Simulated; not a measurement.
# Collinear magnetic orders of MnSe in P4/nmm, not its usual structure

Wanted: the moments of MnSe in P4/nmm, not its usual structure and the energy of each order that was tried.

Calculated with an electronic-structure code; PBEsol with U = 4 eV on Mn d; plane-wave spin-polarised DFT, collinear, default PAW files, self-consistent single point.

### Step 1. The structure

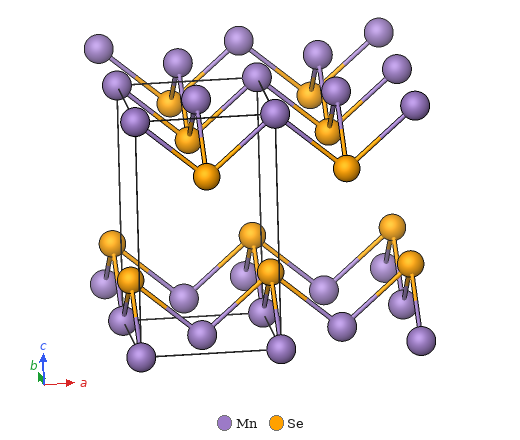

The cell as given, slightly off an axis (manganese light purple, selenium orange). 2×2×1 cells are drawn. Some periodic images of atoms are drawn too.

### Step 2. Start 1: ferro ++

The density is converged from the given moments; the state reached depends on that start.

All moments start parallel, the simplest order.

File input.yaml:

```yaml
crystal:
  lattice:
    - [3.613289, 0.0, 0.0]
    - [0.0, 3.613289, 0.0]
    - [0.0, 0.0, 6.246356]
  atoms:
    - { symbol: Mn, position: [0.0, 0.0, 0.0], spin: 4.5 }
    - { symbol: Mn, position: [0.5, 0.5, 0.0], spin: 4.5 }
    - { symbol: Se, position: [0.5, 0.0, 0.750317] }
    - { symbol: Se, position: [0.0, 0.5, 0.249683] }
magnetization:
  spin_polarized: true
kpoints:
  mp_grid: { grid: [8, 8, 6] }
hamiltonian:
  xc: pbesol
  hubbard: { sites: [{ species: Mn, l: d, u_eff: 4.0 }] }
scf:
  occupations: { method: fermi_dirac, width: 0.02 }
  lower_state_search: "off"
checkpoint:
  write: ground.run
  compress: false
  write_wavefunctions: false
  write_every: 100000
```

Run with:

```bash
$ dft run input.yaml --threads 2 --pin off --max-ram 5120MiB --backend cpu --events-out ev --progress --plain --runs-dir out
```

Numbers of over 12 decimals in the logs are rounded to 6 here.

The program printed:

```text
Mn: projections on atomic orbitals take those of the free atom [Ne] 3s2 3p6 3d5 4s2, of charge +0.00 (hamiltonian.pseudopotentials.projection_atoms); the dataset's partial waves leave at most 9.0e-7 of an orbital's norm unspanned inside its sphere
Se: projections on atomic orbitals take those of the free atom [Ar] 3d10 4s2 4p4, of charge +0.00 (hamiltonian.pseudopotentials.projection_atoms); the dataset's partial waves leave at most 2.3e-6 of an orbital's norm unspanned inside its sphere
Engine: dft, aarch64-unknown-linux-gnu
Pseudopotentials: kind: paw
Pseudopotential: Mn, paw, valence charge 15, recommended cutoff 420 eV (normal), Mn.paw
Pseudopotential: Se, paw, valence charge 16, recommended cutoff 420 eV (normal), Se.paw
Functional definition: PBEsol
  exchange = pbesol_x
  correlation = pbesol_c
Crystal: 4 atoms, lattice volume = 81.552 Å³
Basis set: ecut = 420 eV, 1573 PW (Γ)
Bands: 43, of which v1, the nominal top of the filled ones, is band 31 counted from 1 (30 counted from 0)
Symmetry: 16 space group operations
Space group: P4/nmm (ITA 129), of the structure as read, at distance tolerance 4.3e-5 Å
Magnetic group: BNS 129.411 (UNI 1071), of the structure as read, at distance tolerance 4.3e-5 Å
k-points: 60 of 384
Non-local potential: Mn, projectors of the file, l = 0: 3, l = 1: 2, l = 2: 3, l = 3: 1
Non-local potential: Se, projectors of the file, l = 0: 2, l = 1: 2, l = 2: 3, l = 3: 1
PAW form: soft (Blöchl's): semilocal exchange-correlation on the pseudo side does not see the compensation charge
PAW frozen core: Mn, regenerated for the run's functional, and the local potential with it (the file was generated under x = pbe(κ = 0.804, μ = 0.219515), c = pbe(β = 0.066725))
PAW frozen core: Se, regenerated for the run's functional, and the local potential with it (the file was generated under x = pbe(κ = 0.804, μ = 0.219515), c = pbe(β = 0.066725))
PAW one-centre angular grid: Mn, 590 points (default); XC on 64 Gauss nodes
PAW one-centre angular grid: Se, 590 points (default); XC on 64 Gauss nodes
Initial density: superposition of atomic densities (chi_scale 0.1, normalization cell, long waves kept (reshape's long-wave potential 0.25 eV rms))
Starting moments: Σ|m| = 9 μB on 2 of 4 sites
Initial wavefunctions: pseudopotential atomic-orbital guess
Functional: x = pbesol(κ = 0.804, μ = 0.123457), c = pbesol(β = 0.046)
SCF iter   1: F=—  HF=-18596.005676 eV  |F-HF|=—  |Δ(HF+E_count)|=         —  Δρ=2.31e-1 (↑8.09e-2 ↓2.31e-1)  dr2=1.41e2  dr2_m=5.73e0  M=4.411 μB ∫|m|=5.501 μB  β_m=0.30  ethr=3.10e-3  ⟨swp⟩=7.7  Hψ=21331  notcnv=0
preconditioner: auto → Kerker (q_TF=auto, 2.606 Å⁻¹)  [metal: Δε(μ)=0.009 eV  Ē_g=11.510 eV  σ=0.020 eV  W_gap=0.12  n_scr=20 (ndim 8)  ℏωp=21.0 eV  f_vac=0.131  D(μ)=5.73/eV (n_scr^D=58)]
spin=Collinear: Kerker preconditioning applied to the charge; magnetization (m = ρ↑ − ρ↓) channel mixes plain (no charge-response kernel on spin).
SCF iter   2: F=—  HF=-18584.804002 eV  |F-HF|=—  |Δ(HF+E_count)|=    1.12e1  Δρ=4.85e-2 (↑4.31e-2 ↓4.85e-2)  dr2=1.56e1  dr2_m=8.16e-1  M=7.264 μB ∫|m|=7.643 μB  β_m=0.30  ethr=3.10e-3  ⟨swp⟩=4.1  Hψ=13059  notcnv=0  defer=575
SCF iter   3: F=—  HF=-18583.303217 eV  |F-HF|=—  |Δ(HF+E_count)|=    1.50e0  Δρ=3.41e-2 (↑3.32e-2 ↓3.41e-2)  dr2=8.46e0  dr2_m=4.50e-1  M=7.638 μB ∫|m|=7.943 μB  β_m=0.30  ethr=3.10e-3  ⟨swp⟩=3.2  Hψ=8027  notcnv=0  defer=521
SCF iter   4: F=—  HF=-18581.799282 eV  |F-HF|=—  |Δ(HF+E_count)|=    1.50e0  Δρ=1.56e-2 (↑1.56e-2 ↓1.10e-2)  dr2=7.51e-1  dr2_m=2.31e-2  M=8.572 μB ∫|m|=8.695 μB  β_m=0.30  ethr=3.10e-3  ⟨swp⟩=4.0  Hψ=11144  notcnv=0  defer=524
Mixer restart at iter 4: flushing history
spin-set hold released at iteration 4 (the charge has settled, or the pull on large starting moments outlasts its swing): the magnetisation degrees of freedom join the quasi-Newton model from the next iteration; the mixer history was flushed
SCF iter   5: F=—  HF=-18581.769917 eV  |F-HF|=—  |Δ(HF+E_count)|=   2.94e-2  Δρ=1.24e-2 (↑1.24e-2 ↓8.66e-3)  dr2=5.34e-1  dr2_m=1.42e-2  M=8.576 μB ∫|m|=8.708 μB  β_m=0.65  ethr=1.21e-3  ⟨swp⟩=2.4  Hψ=6966  notcnv=0  defer=466
SCF iter   6: F=—  HF=-18581.688239 eV  |F-HF|=—  |Δ(HF+E_count)|=   8.17e-2  Δρ=5.08e-3 (↑4.56e-3 ↓5.08e-3)  dr2=2.00e-1  dr2_m=1.21e-3  M=8.513 μB ∫|m|=8.701 μB  β_m=0.69  ethr=8.61e-4  ⟨swp⟩=2.6  Hψ=7400  notcnv=0  defer=466
SCF iter   7: F=—  HF=-18581.680918 eV  |F-HF|=—  |Δ(HF+E_count)|=   7.32e-3  Δρ=3.22e-3 (↑2.11e-3 ↓3.22e-3)  dr2=1.06e-1  dr2_m=9.67e-4  M=8.506 μB ∫|m|=8.697 μB  β_m=0.85  ethr=3.22e-4  ⟨swp⟩=2.3  Hψ=6730  notcnv=0  defer=456
SCF iter   8: F=—  HF=-18581.675376 eV  |F-HF|=—  |Δ(HF+E_count)|=   5.54e-3  Δρ=1.87e-3 (↑8.09e-4 ↓1.87e-3)  dr2=1.20e-2  dr2_m=7.31e-4  M=8.399 μB ∫|m|=8.639 μB  β_m=0.90  ethr=1.71e-4  ⟨swp⟩=2.9  Hψ=7252  notcnv=0  defer=456
SCF iter   9: F=—  HF=-18581.677829 eV  |F-HF|=—  |Δ(HF+E_count)|=   2.45e-3  Δρ=8.10e-4 (↑8.10e-4 ↓7.15e-4)  dr2=1.19e-3  dr2_m=4.25e-5  M=8.384 μB ∫|m|=8.637 μB  β_m=0.82  ethr=1.93e-5  ⟨swp⟩=2.9  Hψ=9617  notcnv=0  defer=456
SCF iter  10: F=—  HF=-18581.676995 eV  |F-HF|=—  |Δ(HF+E_count)|=   8.34e-4  Δρ=3.90e-4 (↑2.52e-4 ↓3.90e-4)  dr2=1.70e-4  dr2_m=4.54e-5  M=8.367 μB ∫|m|=8.628 μB  β_m=0.91  ethr=1.92e-6  ⟨swp⟩=2.0  Hψ=9020  notcnv=0  defer=456
SCF iter  11: F=—  HF=-18581.677117 eV  |F-HF|=—  |Δ(HF+E_count)|=   1.22e-4  Δρ=3.11e-4 (↑1.19e-4 ↓3.11e-4)  dr2=9.08e-5  dr2_m=2.31e-5  M=8.356 μB ∫|m|=8.622 μB  β_m=0.95  ethr=2.74e-7  ⟨swp⟩=2.5  Hψ=7900  notcnv=0  defer=456
SCF iter  12: F=—  HF=-18581.677175 eV  |F-HF|=—  |Δ(HF+E_count)|=   5.77e-5  Δρ=1.26e-4 (↑1.26e-4 ↓2.90e-5)  dr2=1.96e-5  dr2_m=2.73e-6  M=8.345 μB ∫|m|=8.615 μB  β_m=0.98  ethr=1.46e-7  ⟨swp⟩=2.2  Hψ=7957  notcnv=0  defer=456
SCF iter  13: F=—  HF=-18581.677175 eV  |F-HF|=—  |Δ(HF+E_count)|=   8.14e-8  Δρ=3.10e-5 (↑3.10e-5 ↓1.07e-5)  dr2=1.25e-6  dr2_m=1.14e-7  M=8.343 μB ∫|m|=8.614 μB  β_m=0.99  ethr=3.17e-8  ⟨swp⟩=2.1  Hψ=6147  notcnv=0  defer=456
SCF iter  14: F=-18581.677175 eV  HF=-18581.677175 eV  |F-HF|=2.82e-8  |Δ(HF+E_count)|=   1.19e-7  Δρ=4.19e-6 (↑4.17e-6 ↓4.19e-6)  dr2=7.78e-8  dr2_m=2.93e-10  M=8.343 μB ∫|m|=8.614 μB  ethr=1.61e-10  ⟨swp⟩=9.5  Hψ=23212  notcnv=0
SCF 1 converged in 14 iterations: F = -18581.677175 eV  dr2 = 7.78e-8
  greatest PAW one-centre occupation: 1.004 electrons in one spin orbital (limit 2), on the Mn atom at site 1 (counted from 0), in its partial waves of l = 1
SCF converged after 14 iterations
Magnetization: 8.3426 μB (35.1713 up, 26.8287 down)
Absolute magnetization: 8.6144 μB (∫|ρ↑−ρ↓|, with the PAW one-centre terms)
Spin contamination: 0.2380 ħ² per cell (⟨S²⟩ above its minimum at these occupations)
Per-site moments (μB) at R_I (Å): [(3.715548, 0.984514), (3.715548, 0.984514), (-0.026894, 0.984514), (-0.026894, 0.984514)]
Free energy (F): -18581.677175 eV
Harris-Foulkes:  -18581.677175 eV  (|F-HF|=2.82e-8)
Internal energy: -18581.674106 eV  (E = F + TS)
E sigma→0 (E₀):  -18581.675640 eV
Entropy (-TS):   -0.003070 eV (-0.767 meV/atom)
Fermi energy:    10.102368 eV
--- Per-component energies (eV) ---
  E_band       = -1359.503027
  E_kinetic    = 853.905158
  E_local      = -11532.610072  (includes V_loc(G=0)·N_el)
  E_nonlocal   = -680.816376
  E_hartree    = 5338.793810
  E_xc         = -434.309210
  E_vxc        = -488.809547  (∫ρ·V_xc dr)
  E_hubbard    = 2.973496  (on-site DFT+U / exact-exchange correction)
  E_vhub       = -16.575554  (the Hubbard potential's part of the band-sum identity)
  E_paw        = -6285.698615  (= ΣΔE_a)
  E_vpaw       = -172.173718  (= ΣTr[D̂ρ^β])
  E_aug_tail   = -0.001148  (compensation charges beyond the density's cutoff)
  E_ewald      = -5846.267349
  E_core_change = 2.356201  (= ΣΔE_core)
  E_smearing   = -0.003070  (= −TS)
  E_closure    = -0.000000  (closes the sum)
  Σ components = -18581.677175   (vs F -18581.677175, Δ=0.00e0)
Occupation matrices written to <dir>
```

Run time: 21 s. Hardware: 2 threads of Arm Neoverse V2, shared host; peak memory 0.61 GiB; 40 s of CPU time.

Reading the cycles: dr2 is the Hartree energy of the density residual (eV), the measure of convergence; HF is the Harris–Foulkes estimate of the energy, which meets the free energy F at convergence.

Site moment by atom:

| atom | site moment (μB) |
| --- | --- |
| Mn1 | 3.72 |
| Mn2 | 3.72 |
| Se3 | -0.03 |
| Se4 | -0.03 |

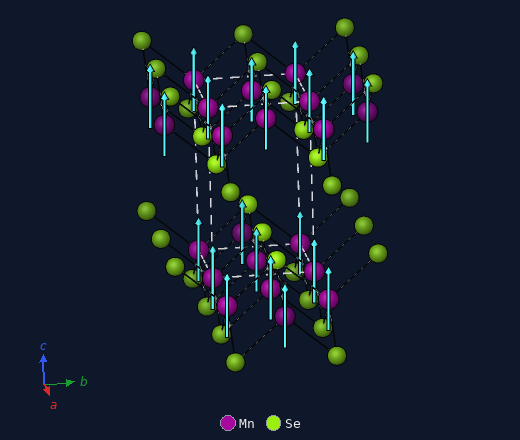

Site moment as arrows, the longest 3.72 μB. Up and down stand for the sign. Arrows give size and sign along the axis of quantisation, drawn up and down the page. 2×1×1 cells are drawn. Some periodic images of atoms are drawn too.

The run ends ferromagnetic, with moments up to 3.72 μB.

### Step 3. Start 2: antiferro +−

Now an order with opposed moments, at the same cutoff and smearing.

input.yaml: that of step 2 with these lines changed.

```diff
@@ -7,3 +7,3 @@
     - { symbol: Mn, position: [0.0, 0.0, 0.0], spin: 4.5 }
-    - { symbol: Mn, position: [0.5, 0.5, 0.0], spin: 4.5 }
+    - { symbol: Mn, position: [0.5, 0.5, 0.0], spin: -4.5 }
     - { symbol: Se, position: [0.5, 0.0, 0.750317] }
@@ -25 +25,6 @@
   write_every: 100000
+output:
+  write_density: true
+  write_potential: true
+  elf: true
+  volumetric_format: npy
```

The program printed:

```text
[...]
Crystal: 4 atoms, lattice volume = 81.552 Å³
Basis set: ecut = 420 eV, 1573 PW (Γ)
Bands: 43, of which v1, the nominal top of the filled ones, is band 31 counted from 1 (30 counted from 0)
Symmetry: 8 space group operations
[...]
k-points: 60 of 384 (time reversal used)
[...]
Starting moments: Σ|m| = 9 μB on 2 of 4 sites
Starting magnetic order: antiferromagnet; an inversion exchanges its spin sublattices: spin-degenerate at every k-point
[...]
SCF iter   1: F=—  HF=-18596.384294 eV  |F-HF|=—  |Δ(HF+E_count)|=         —  Δρ=1.66e-1 (↑1.66e-1 ↓1.66e-1)  dr2=1.32e2  dr2_m=4.96e0  M=0.000 μB ∫|m|=5.526 μB  β_m=0.30  ethr=3.10e-3  ⟨swp⟩=6.4  Hψ=20533  notcnv=0  defer=54
[...]
SCF iter   2: F=—  HF=-18586.156986 eV  |F-HF|=—  |Δ(HF+E_count)|=    1.02e1  Δρ=4.11e-2 (↑4.10e-2 ↓4.11e-2)  dr2=1.32e1  dr2_m=5.74e-1  M=0.000 μB ∫|m|=7.785 μB  β_m=0.30  ethr=3.10e-3  ⟨swp⟩=4.4  Hψ=12962  notcnv=0  defer=692
[...]
spin=Collinear: Resta preconditioning applied to the charge; magnetization (m = ρ↑ − ρ↓) channel mixes plain (no charge-response kernel on spin).
SCF iter   3: F=—  HF=-18584.176054 eV  |F-HF|=—  |Δ(HF+E_count)|=    1.98e0  Δρ=2.68e-2 (↑2.68e-2 ↓2.68e-2)  dr2=4.88e0  dr2_m=2.38e-1  M=0.000 μB ∫|m|=8.036 μB  β_m=0.30  ethr=3.10e-3  ⟨swp⟩=3.4  Hψ=8356  notcnv=0  defer=730
[...]
SCF iter  15: F=-18583.133494 eV  HF=-18583.133494 eV  |F-HF|=5.64e-8  |Δ(HF+E_count)|=   1.27e-8  Δρ=3.41e-6 (↑3.41e-6 ↓3.35e-6)  dr2=5.79e-8  dr2_m=1.36e-10  M=0.000 μB ∫|m|=8.468 μB  ethr=7.56e-12  ⟨swp⟩=1.6  Hψ=15473  notcnv=0
SCF 1 converged in 15 iterations: F = -18583.133494 eV  dr2 = 5.79e-8
[...]
SCF converged after 15 iterations
an eigenvalue changed by more than its tolerance at an iteration that met the thresholds in force, so the SCF went on 2 times, its first undamped step at iteration 14: the last check found none over its tolerance
Magnetization: 0.0000 μB (31.0000 up, 31.0000 down)
Absolute magnetization: 8.4697 μB (∫|ρ↑−ρ↓|, with the PAW one-centre terms)
[...]
Per-site moments (μB) at R_I (Å): [(3.792465, 0.984514), (-3.792464, 0.984514), (-2.202559541393702e-7, 0.984514), (-2.2025595376370605e-7, 0.984514)]
Free energy (F): -18583.133494 eV
[...]
Internal energy: -18583.133494 eV  (E = F + TS)
E sigma→0 (E₀):  -18583.133494 eV
Fermi energy:    10.398071 eV
[...]
--- Band table (eV; the first three rows and the last of 120) ---
  k-point 0 ↑: bands = [... 27 lower, 7.6077, 9.1821, 9.7291, 9.7291, 11.5067, 11.8163, 12.5084, 12.7790, ... 8 higher]
  k-point 1 ↑: bands = [... 27 lower, 7.6333, 8.8653, 9.7053, 9.7053, 11.6570, 11.8461, 12.5085, 13.0016, ... 8 higher]
  k-point 2 ↑: bands = [... 27 lower, 7.6862, 8.2678, 9.6557, 9.6557, 11.7995, 11.9294, 12.5086, 13.5464, ... 8 higher]
  k-point 59 ↓: bands = [... 27 lower, 6.6487, 6.9776, 6.9776, 7.0406, 11.2951, 11.2951, 12.4405, 12.4735, ... 8 higher]
Occupation matrices written to <dir>
```

Run time: 43 s. Hardware: 2 threads; peak memory 0.61 GiB.

Site moment by atom:

| atom | site moment (μB) |
| --- | --- |
| Mn1 | 3.79 |
| Mn2 | -3.79 |
| Se3 | 0.00 |
| Se4 | 0.00 |

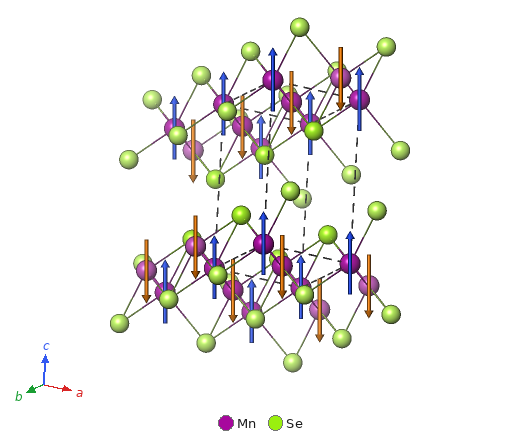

Site moment as arrows, the longest 3.79 μB. Up and down stand for the sign. Arrows give size and sign along the axis of quantisation, drawn up and down the page. The two directions have two colours. 1×2×1 cells are drawn. Some periodic images of atoms are drawn too.

The run ends antiferromagnetic, with moments up to 3.79 μB, 364 meV an atom below the first run in free energy.

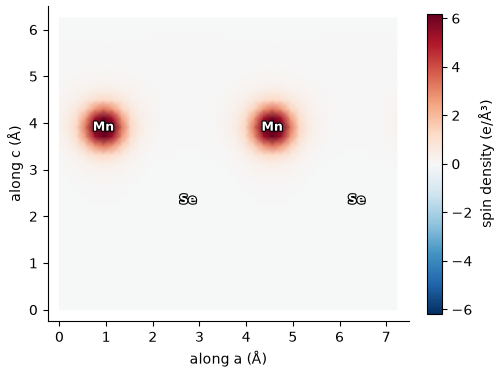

Spin density in the ac plane at fractional y = 0.000, with atoms of Mn and Se within 0.2 Å of it. The map starts off the cell's origin, so that atoms lie inside it.

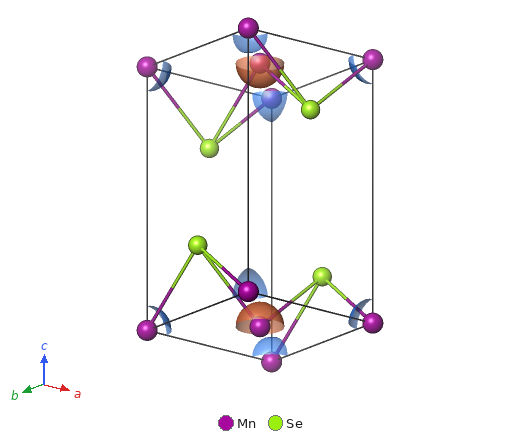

Surfaces of spin density = ±1.4 e/Å³, which hold about 50 % of the integral of its size. The two colours are the two signs.

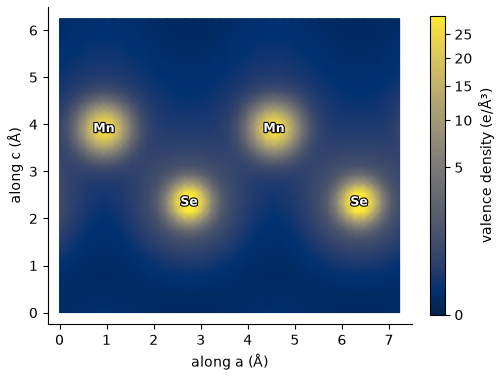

Valence density in the ac plane at fractional y = 0.000, with atoms of Mn and Se within 0.2 Å of it. It is the smooth field of the valence electrons, not physical close to the nuclei. The map starts off the cell's origin, so that atoms lie inside it. The colour scale is stretched toward low values.

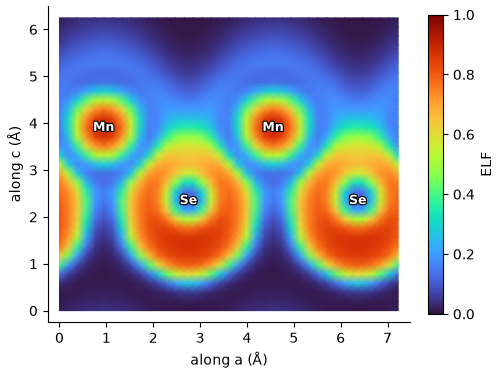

ELF in the ac plane at fractional y = 0.000, with atoms of Mn and Se within 0.2 Å of it. It is the smooth field of the valence electrons, not physical close to the nuclei. The map starts off the cell's origin, so that atoms lie inside it.

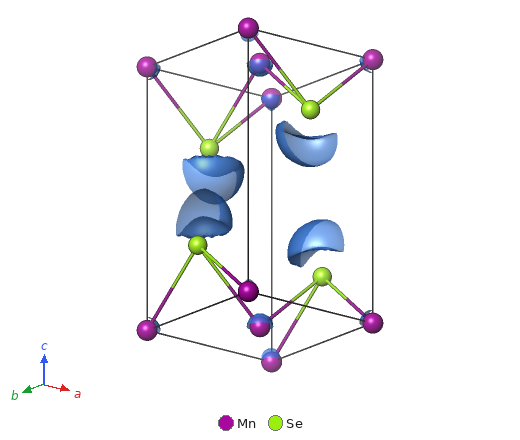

Surface of ELF = 0.82.

[end of part 1 of 2]

[Logs and program files are shortened in this print: banners, set-up blocks, solver, clock and traceback lines can be left out without a mark of their own.]

[Logs are printed without paths, hosts, clocks, repeated set-up lines and the standing remarks that a program may print on its own settings, such as how far it seeks lower states.]

[Hosts, paths, dates, database ids (printed as entryN), source tags and the programs' standing remarks are cut or masked in the printed files.]

[Where a cell is said to come from a database of computed structures, the database is the Materials Project.]
